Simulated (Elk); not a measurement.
# How the basis cutoff moves the magnetism of VPbO3

Aim: see how far moments and order energies of VPbO3 move with the basis cutoff, and what each rung costs.

Program: Elk 11.2.3 (patched build). Level of theory: LDA (Perdew-Wang) with U = 1.92 eV on V d (around mean field); all-electron APW+lo, Dirac cores, scalar-relativistic bands. Results are calculated unless marked as measured.

## (1) Starting point

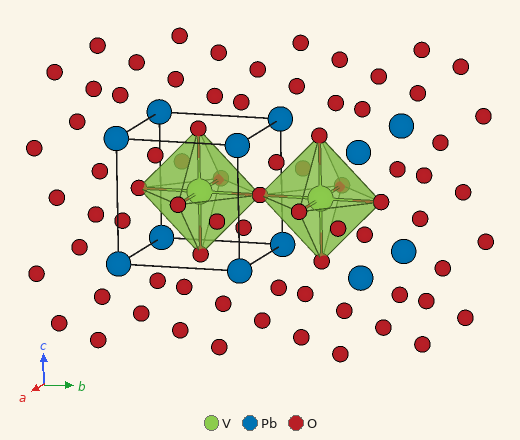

The cell as given, slightly off an axis (vanadium green, lead blue, oxygen red). 1×2×1 cells are drawn. Some periodic images of atoms are drawn too.

The cell comes from a database of computed structures and need not be the stable phase.

## (2) Rung 1 (rgkmax 4.5), start ferro +

The ladder starts at a small basis and climbs, to see from where on the results stand still.

The last three numbers of an atom's line are a seed field in its sphere. It points against the wanted moment and shrinks by the factor reducebf each loop.

Contents of elk.in:

```
tasks
  0

xctype
  3

rgkmax
  4.5

nempty
  12

swidth
  0.005

reducebf
  0.6

epsengy
  1e-05

maxscl
  100

lmaxi
  3

gmaxvr
  10.0

spinpol
  .true.

sppath
  './'

avec
  7.43148404537 0.00000000000 0.00000000000
  0.00000000000 7.43148404537 0.00000000000
  0.00000000000 0.00000000000 7.43148404537

atoms
  3
  'V.in'
  1
  0.5000000000 0.5000000000 0.5000000000   0.000000 0.000000 -0.150000
  'Pb.in'
  1
  0.0000000000 0.0000000000 0.0000000000   0.000000 0.000000 0.000000
  'O.in'
  3
  0.0000000000 0.5000000000 0.5000000000   0.000000 0.000000 0.000000
  0.5000000000 0.5000000000 0.0000000000   0.000000 0.000000 0.000000
  0.5000000000 0.0000000000 0.5000000000   0.000000 0.000000 0.000000

ngridk
  6 6 6

dft+u
  2 1
  1 2 0.070559 0.000000
```

Started as:

```sh
> OMP_NUM_THREADS=4 elk
```

Numbers of over 12 decimals in the logs are rounded to 6 here.

What it wrote:

```text
Warning(gndstate): failed to reach self-consistency after 100 loops
Warning(gndstate): core states of species 2 leak from the muffin-tin :   0.1173661885E-02
Warning(gndstate): forces or DFT+U at lmaxo under 8 : 6
  [figures from our tests cut]: type lmaxo 8 and lmaxapw 10

--- INFO.OUT ---
┌─────────────────────────┐
│ Elk code version 11.2.3 │
└─────────────────────────┘

All units are atomic (Hartree, Bohr, etc.)

┌─────────────────────────────────────────────────┐
│ Ground-state run starting from atomic densities │
└─────────────────────────────────────────────────┘

Lattice vectors :
   7.431484045       0.000000000       0.000000000
   0.000000000       7.431484045       0.000000000
   0.000000000       0.000000000       7.431484045

Species : 1 (V)
 muffin-tin radius :    2.094709727
 atomic positions (lattice), magnetic fields (Cartesian) :
  1 :   0.00000000  0.00000000  0.00000000    0.00000000  0.00000000 -0.15000000

Species : 2 (Pb)
 muffin-tin radius :    2.800000000
 atomic positions (lattice), magnetic fields (Cartesian) :
  1 :   0.50000000  0.50000000  0.50000000    0.00000000  0.00000000  0.00000000

Species : 3 (O)
 muffin-tin radius :    1.571032295
 atomic positions (lattice), magnetic fields (Cartesian) :
  1 :   0.50000000  0.00000000  0.00000000    0.00000000  0.00000000  0.00000000
  2 :   0.00000000  0.00000000  0.50000000    0.00000000  0.00000000  0.00000000
  3 :   0.00000000  0.50000000  0.00000000    0.00000000  0.00000000  0.00000000

Total number of atoms per unit cell :    5
Total muffin-tin volume :    179.1787702
 ratio of muffin-tin to unit cell volume :   0.4365760451

Spin treatment :
 spin-polarised
 global magnetic field (Cartesian) :    0.000000000       0.000000000       0.000000000
 collinear magnetisation in z-direction

Number of Bravais lattice symmetries :   48
Number of crystal symmetries         :   48
Crystal has inversion symmetry
Real symmetric eigensolver will be used

k-point grid :      6     6     6
k-point offset :    0.000000000       0.000000000       0.000000000
k-point set is reduced with full crystal symmetry group
Total number of k-points :       20

Muffin-tin radius times maximum |G+k| :    4.500000000
 using average radius
Maximum |G+k| for APW functions       :    2.341845637
Maximum (1/2)|G+k|²                   :    2.742120494
Maximum |G| for potential and density :    10.00000000
Constant for pseudocharge density :    7
 order of it for each species :   14  14  12
 order of it for pair densities of each species (exact exchange by exxq0 0: 14) :    4   8   3
Radial integration step length :    1

G-vector grid sizes :     24    24    24
Number of G-vectors :     6931

Maximum angular momentum used for
 APW functions            :    8
 outer part of muffin-tin :    6

Number of empty states         :     60
Total number of valence states :    166
[...]
Exchange-correlation functional :      3     0     0
 Perdew-Wang/Ceperley-Alder, Phys. Rev. B 45, 13244 (1992)
 gradient requirement :    0
 local density approximation (LDA)

DFT+U calculation
 around mean field (AMF)
 see Phys. Rev. B 49, 14211 (1994)
 species : 1 (V), l = 2, U =   0.07055900, J =   0.00000000

Smearing type :    3
 Fermi-Dirac
Smearing width :   0.5000000000E-02
Effective electronic temperature (K) :    1578.875124

Mixing type :    3
 Broyden mixing, J. Phys. A: Math. Gen. 17, L317 (1984)

Kohn-Sham potential initialised from atomic data

┌──────────────────────────────┐
│ Self-consistent loop started │
└──────────────────────────────┘

[... earlier loops left out ...]

┌───────────────────┐
│ Loop number : 100 │
└───────────────────┘

Reached self-consistent loops maximum

Energies :
 Fermi                       :     0.261573
 sum of occupied eigenvalues :     -13601.233507886
 electron kinetic            :      25530.375531649
 core electron kinetic       :      25265.023580744
 Coulomb                     :     -47172.618055737
 Coulomb potential           :     -38539.323167547
 nuclear-nuclear             :     -1801.1881198149
 electron-nuclear            :     -52239.412966347
 Hartree                     :      6867.9830304254
 Madelung                    :     -27902.956471963
 xc potential                :     -592.28562742592
 xc effective B-field        :    -0.46737471659619E-03
 external B-field            :      0.000000
 exchange                    :     -434.19290602533
 correlation                 :     -12.218267230009
 DFT+U                       :     0.41196454323694E-04
 electron entropic           :    -0.44465741616637E-02
 total energy                :     -22088.658102720
 (external B-field energy excluded from total)

Density of states at Fermi energy :    54.05229534
 (states/Hartree/unit cell)

Estimated indirect band gap :   0.2287888049E-02
 from k-point 12 to k-point 13
Estimated direct band gap   :   0.5606843083E-02
 at k-point 11

Charges :
 core                        :    84.00000000
 valence                     :    45.00000000
 interstitial                :    7.736185251
 muffin-tins (core leakage)
  species : 1 (V)
   atom 1                    :    20.74050334     ( -0.3430411471E-05)
  species : 2 (Pb)
   atom 1                    :    80.07341080     (  0.1173661885E-02)
  species : 3 (O)
   atom 1                    :    6.816633536     ( -0.4188510649E-05)
   atom 2                    :    6.816633536     ( -0.4188510649E-05)
   atom 3                    :    6.816633536     ( -0.4188510649E-05)
 total in muffin-tins        :    121.2638147
 total calculated charge     :    128.9978689
 total charge                :    129.0000000
[...]
Moments :
 interstitial                :   0.2379848184E-01
 muffin-tins
  species : 1 (V)
   atom 1                    :   0.1414126184
  species : 2 (Pb)
   atom 1                    :   0.3419802118E-03
  species : 3 (O)
   atom 1                    :  -0.1691239528E-02
   atom 2                    :  -0.1691239528E-02
   atom 3                    :  -0.1691239528E-02
 total in muffin-tins        :   0.1366808800
 total moment                :   0.1604793618

┌──────────────────────────────┐
│ Self-consistent loop stopped │
└──────────────────────────────┘

Warning : core states of species 2 leak from the muffin-tin :   0.1173661885E-02

Warning : forces or DFT+U at lmaxo under 8 : 6

Wrote STATE.OUT
```

The job ended after 5.3 min (4 threads of Arm Neoverse V1, shared host; peak memory 0.22 GiB).

The run stopped without converging, so none of its numbers is a property of the system.

A smaller mixing step or another start is the usual next try.

After 100 loops the RMS change of the potential stands at 3e-05 Ha, and it does not fall steadily.

## (3) Rung 2 (rgkmax 5.5), start ferro +

Edit elk.in of step 2 so:

```diff
@@ -7,3 +7,3 @@
 rgkmax
-  4.5
+  5.5
 
@@ -28,3 +28,3 @@
 gmaxvr
-  10.0
+  12.0
```

Started as:

```sh
> OMP_NUM_THREADS=4 elk
```

What it wrote:

```text
Warning(gndstate): core states of species 2 leak from the muffin-tin :   0.1173549231E-02
Warning(gndstate): forces or DFT+U at lmaxo under 8 : 6
  [figures from our tests cut]: type lmaxo 8 and lmaxapw 10

--- INFO.OUT ---
┌─────────────────────────┐
│ Elk code version 11.2.3 │
└─────────────────────────┘

All units are atomic (Hartree, Bohr, etc.)

┌─────────────────────────────────────────────────┐
│ Ground-state run starting from atomic densities │
└─────────────────────────────────────────────────┘

Lattice vectors :
   7.431484045       0.000000000       0.000000000
   0.000000000       7.431484045       0.000000000
   0.000000000       0.000000000       7.431484045

Species : 1 (V)
 muffin-tin radius :    2.094709727
 atomic positions (lattice), magnetic fields (Cartesian) :
  1 :   0.00000000  0.00000000  0.00000000    0.00000000  0.00000000 -0.15000000

Species : 2 (Pb)
 muffin-tin radius :    2.800000000
 atomic positions (lattice), magnetic fields (Cartesian) :
  1 :   0.50000000  0.50000000  0.50000000    0.00000000  0.00000000  0.00000000

Species : 3 (O)
 muffin-tin radius :    1.571032295
 atomic positions (lattice), magnetic fields (Cartesian) :
  1 :   0.50000000  0.00000000  0.00000000    0.00000000  0.00000000  0.00000000
  2 :   0.00000000  0.00000000  0.50000000    0.00000000  0.00000000  0.00000000
  3 :   0.00000000  0.50000000  0.00000000    0.00000000  0.00000000  0.00000000

Total number of atoms per unit cell :    5
Total muffin-tin volume :    179.1787702
 ratio of muffin-tin to unit cell volume :   0.4365760451

Spin treatment :
 spin-polarised
 global magnetic field (Cartesian) :    0.000000000       0.000000000       0.000000000
 collinear magnetisation in z-direction

[...]
xc effective B-field        :    -0.76052694363665E-03
 external B-field            :      0.000000
 exchange                    :     -434.28585967410
 correlation                 :     -12.223849943246
 DFT+U                       :     0.15464785728965E-03
 electron entropic           :    -0.44648507059667E-02
 total energy                :     -22089.179640135
 (external B-field energy excluded from total)

Density of states at Fermi energy :    55.06832615
 (states/Hartree/unit cell)

Estimated indirect band gap :   0.1506846746E-02
 from k-point 5 to k-point 11
Estimated direct band gap   :   0.2773077564E-02
 at k-point 11

Charges :
 core                        :    84.00000000
 valence                     :    45.00000000
 interstitial                :    7.292550706
 muffin-tins (core leakage)
  species : 1 (V)
   atom 1                    :    20.78338307     ( -0.3430424872E-05)
  species : 2 (Pb)
   atom 1                    :    80.10403853     (  0.1173549231E-02)
  species : 3 (O)
   atom 1                    :    6.940009233     ( -0.4187747617E-05)
   atom 2                    :    6.940009233     ( -0.4187747617E-05)
   atom 3                    :    6.940009233     ( -0.4187747617E-05)
 total in muffin-tins        :    121.7074493
 total calculated charge     :    128.9985766
 total charge                :    129.0000000
 error                       :   0.1423386542E-02

Moments :
 interstitial                :   0.2693454830E-01
 muffin-tins
  species : 1 (V)
   atom 1                    :   0.1817494407
  species : 2 (Pb)
   atom 1                    :   0.5058850735E-03
  species : 3 (O)
   atom 1                    :  -0.2076197706E-02
   atom 2                    :  -0.2076197706E-02
   atom 3                    :  -0.2076197706E-02
 total in muffin-tins        :   0.1760267327
 total moment                :   0.2029612810

┌──────────────────────────────┐
│ Self-consistent loop stopped │
└──────────────────────────────┘

Warning : core states of species 2 leak from the muffin-tin :   0.1173549231E-02

Warning : forces or DFT+U at lmaxo under 8 : 6

Wrote STATE.OUT
```

Elapsed: 5.3 min, on 4 threads; peak memory 0.23 GiB.

Spin moment in the muffin-tin sphere by atom:

| atom | spin moment in the muffin-tin sphere (μB) |
| --- | --- |
| V1 | 0.182 |
| Pb2 | 0.001 |
| O3 | -0.002 |
| O4 | -0.002 |
| O5 | -0.002 |

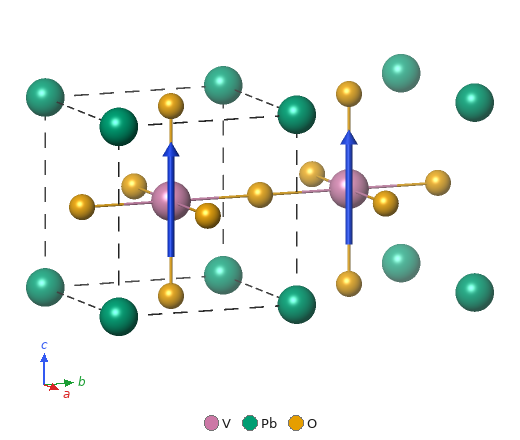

Spin moment in the muffin-tin sphere as arrows, the longest 0.182 μB. Up and down stand for the sign. Arrows give size and sign along the axis of quantisation, drawn up and down the page. 1×2×1 cells are drawn. Some periodic images of atoms are drawn too.

Numbers from this step:

- magnetization: 0.2030 μB
- final state: ferromagnetic

After 98 cycles the largest moment stands at 0.182 μB.

## (4) Rung 3 (rgkmax 6.5), start ferro +

Edit elk.in of step 3 so:

```diff
@@ -7,3 +7,3 @@
 rgkmax
-  5.5
+  6.5
```

Started as:

```sh
> OMP_NUM_THREADS=4 elk
```

What it wrote:

```text
Warning(gndstate): core states of species 2 leak from the muffin-tin :   0.1172693642E-02
Warning(gndstate): forces or DFT+U at lmaxo under 8 : 6
  [figures from our tests cut]: type lmaxo 8 and lmaxapw 10

--- INFO.OUT ---
┌─────────────────────────┐
│ Elk code version 11.2.3 │
└─────────────────────────┘

All units are atomic (Hartree, Bohr, etc.)

┌─────────────────────────────────────────────────┐
│ Ground-state run starting from atomic densities │
└─────────────────────────────────────────────────┘

Lattice vectors :
[...]
muffin-tins
  species : 1 (V)
   atom 1                    :   0.1985998989
  species : 2 (Pb)
   atom 1                    :   0.1854389082E-03
  species : 3 (O)
   atom 1                    :  -0.2343435905E-02
   atom 2                    :  -0.2343435905E-02
   atom 3                    :  -0.2343435905E-02
 total in muffin-tins        :   0.1917550301
 total moment                :   0.2193876259

┌──────────────────────────────┐
│ Self-consistent loop stopped │
└──────────────────────────────┘

Warning : core states of species 2 leak from the muffin-tin :   0.1172693642E-02

Warning : forces or DFT+U at lmaxo under 8 : 6

Wrote STATE.OUT

[key lines of the parts left out:]
total energy                :     -22089.336392119
```

Wall time 5.6 min (4 threads); peak memory 0.24 GiB; 21 min of CPU time.

Numbers from this step:

```
magnetization  : 0.2194 μB
final state    : ferromagnetic
largest moment : 0.1986 μB
```

The largest moment moves by +0.02 μB from rung 2, at 1.1 times its CPU time.

## (5) Rung 4 (rgkmax 7.5), start ferro +

Edit elk.in of step 4 so:

```diff
@@ -7,3 +7,3 @@
 rgkmax
-  6.5
+  7.5
 
@@ -28,3 +28,3 @@
 gmaxvr
-  12.0
+  14.0
```

Started as:

```sh
> OMP_NUM_THREADS=4 elk
```

What it wrote:

```text
Warning(gndstate): core states of species 2 leak from the muffin-tin :   0.1172562449E-02
Warning(gndstate): forces or DFT+U at lmaxo under 8 : 6
  [figures from our tests cut]: type lmaxo 8 and lmaxapw 10

--- INFO.OUT ---
┌─────────────────────────┐
│ Elk code version 11.2.3 │
└─────────────────────────┘

All units are atomic (Hartree, Bohr, etc.)

┌─────────────────────────────────────────────────┐
│ Ground-state run starting from atomic densities │
└─────────────────────────────────────────────────┘

Lattice vectors :
[...]
muffin-tins
  species : 1 (V)
   atom 1                    :   0.2515380778
  species : 2 (Pb)
   atom 1                    :   0.1624445840E-03
  species : 3 (O)
   atom 1                    :  -0.2964254887E-02
   atom 2                    :  -0.2964254887E-02
   atom 3                    :  -0.2964254887E-02
 total in muffin-tins        :   0.2428077577
 total moment                :   0.2771395022

┌──────────────────────────────┐
│ Self-consistent loop stopped │
└──────────────────────────────┘

Warning : core states of species 2 leak from the muffin-tin :   0.1172562449E-02

Warning : forces or DFT+U at lmaxo under 8 : 6

Wrote STATE.OUT

[key lines of the parts left out:]
total energy                :     -22089.380132318
```

It took 6.1 min on 4 threads; peak memory 0.27 GiB.

Read from the output:

* magnetization: 0.2771 μB
* final state: ferromagnetic
* largest moment: 0.2515 μB

The largest moment moves by +0.05 μB from rung 3, at 1.1 times its CPU time.

## (6) Rung 5 (rgkmax 8.5), start ferro +

Edit elk.in of step 5 so:

```diff
@@ -7,3 +7,3 @@
 rgkmax
-  7.5
+  8.5
 
@@ -28,3 +28,3 @@
 gmaxvr
-  14.0
+  16.0
```

Started as:

```sh
> OMP_NUM_THREADS=4 elk
```

What it wrote:

```text
Warning(gndstate): core states of species 2 leak from the muffin-tin :   0.1172535383E-02
Warning(gndstate): forces or DFT+U at lmaxo under 8 : 6
  [figures from our tests cut]: type lmaxo 8 and lmaxapw 10

--- INFO.OUT ---
┌─────────────────────────┐
│ Elk code version 11.2.3 │
└─────────────────────────┘

All units are atomic (Hartree, Bohr, etc.)

┌─────────────────────────────────────────────────┐
│ Ground-state run starting from atomic densities │
└─────────────────────────────────────────────────┘

Lattice vectors :
[...]
muffin-tins
  species : 1 (V)
   atom 1                    :   0.2690119319
  species : 2 (Pb)
   atom 1                    :   0.1720372412E-03
  species : 3 (O)
   atom 1                    :  -0.3151353165E-02
   atom 2                    :  -0.3151353165E-02
   atom 3                    :  -0.3151353165E-02
 total in muffin-tins        :   0.2597299097
 total moment                :   0.2963034565

┌──────────────────────────────┐
│ Self-consistent loop stopped │
└──────────────────────────────┘

Warning : core states of species 2 leak from the muffin-tin :   0.1172535383E-02

Warning : forces or DFT+U at lmaxo under 8 : 6

Wrote STATE.OUT

[key lines of the parts left out:]
total energy                :     -22089.391195003
```

Run time: 3.6 min. Hardware: 4 threads; peak memory 0.29 GiB; 14 min of CPU time.

Numbers from this step:

```yaml
magnetization: 0.2963 μB
final_state: ferromagnetic
largest_moment: 0.2690 μB
```

The largest moment moves by +0.02 μB from rung 4, at 0.60 times its CPU time.

## (7) The rungs together

Ladder, by row:

| rung | rgkmax | state from the first start | moment, first (μB) | CPU time (s) |
| --- | --- | --- | --- | --- |
| 2 | 5.5 | ferromagnetic | 0.1817 | 1224 |
| 3 | 6.5 | ferromagnetic | 0.1986 | 1289 |
| 4 | 7.5 | ferromagnetic | 0.2515 | 1404 |
| 5 | 8.5 | ferromagnetic | 0.269 | 837.5 |

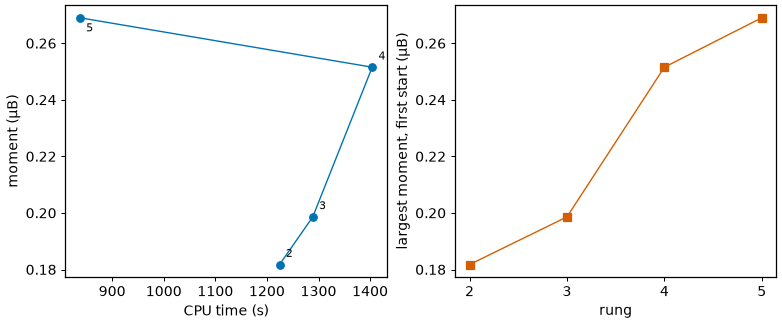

Result against cost, rungs numbered as in the table, and the moment by rung.

## (8) What came out

| Quantity | Value |
| --- | --- |
| range of the moment in the table, first start | 0.182 to 0.269 μB |
| range of CPU time | 14 min to 23 min |
| first rung from which all stay within 0.03 μB of the last | 4 |

From rung 4 on the result stays within 0.017 μB of the last rung, inside the margin of 0.03 μB set for it, at 168 % of the last rung's cost. Only the parallel start was run, so no other order was compared. Rung 1 gave no finished run and is missing from the table. The net moment is no whole number, as in a metal, where a U can create or inflate moments that the crystal lacks.

[Logs and program files are shortened in this print: banners, set-up blocks, solver, clock and traceback lines can be left out without a mark of their own.]

[Logs are printed without paths, hosts, clocks, repeated set-up lines and the standing remarks that a program may print on its own settings, such as how far it seeks lower states.]

[Hosts, paths, dates, database ids (printed as entryN), source tags and the programs' standing remarks are cut or masked in the printed files.]

[Where a cell is said to come from a database of computed structures, the database is the Materials Project.]
